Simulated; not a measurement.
# Si: the cost of one run

Program: an electronic-structure code. Level of theory: DFT PBE, scalar-relativistic, plane waves, PAW. These are calculated values, not measurements.

2 further runs of the same task are left out: 2 that didn't finish.

### Step 1. The system as given

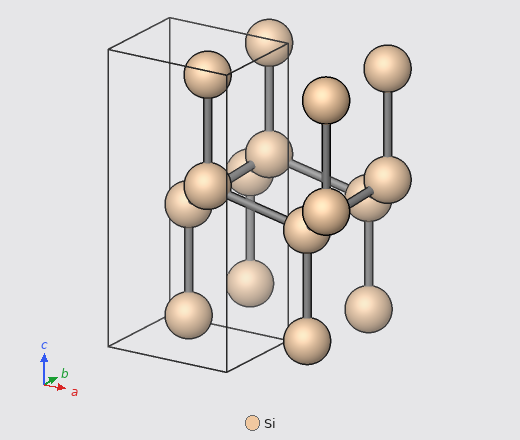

The starting structure, seen slightly off an axis (silicon light orange). 2×2×1 cells are drawn.

Structure file:

```
Si
1.0
     3.83132    0.00000    0.00000
    -1.91566    3.31802    0.00000
     0.00000    0.00000    6.33262
Si
4
Direct
  0.33333 0.66667 0.06301
  0.66667 0.33333 0.56301
  0.33333 0.66667 0.43699
  0.66667 0.33333 0.93699
```

Source of the structure: the Materials Project (structure only).

### Step 2. A first look at the start

Contents of input.yaml:

```yaml
crystal:
  lattice:
    - [3.8313174605, 0.0, 0.0]
    - [-1.9156587303, 3.3180182508, 0.0]
    - [0.0, 0.0, 6.3326220002]
  atoms:
    - { symbol: Si, position: [0.33333333, 0.66666667, 0.0630095] }
    - { symbol: Si, position: [0.66666667, 0.33333333, 0.5630095] }
    - { symbol: Si, position: [0.33333333, 0.66666667, 0.4369905] }
    - { symbol: Si, position: [0.66666667, 0.33333333, 0.9369905] }
basis:
  ecutwfc: 420
kpoints:
  mp_grid: { grid: [6, 6, 4] }
hamiltonian:
  xc: pbe
scf:
  occupations: { method: gaussian, width: 0.1 }
output:
  forces: true
  stress: true
  eigenvalues: true
```

Command:

```
$ dft run input.yaml --threads 1 --pin off --max-ram 2560MiB --backend cpu --events-out ev --progress --plain --runs-dir out
```

**Question.** How long does this run take on 1 thread of Intel Xeon at 2.70GHz, shared host, and how much memory does it need?

About 1.9 s, with a peak of 0.33 GiB.
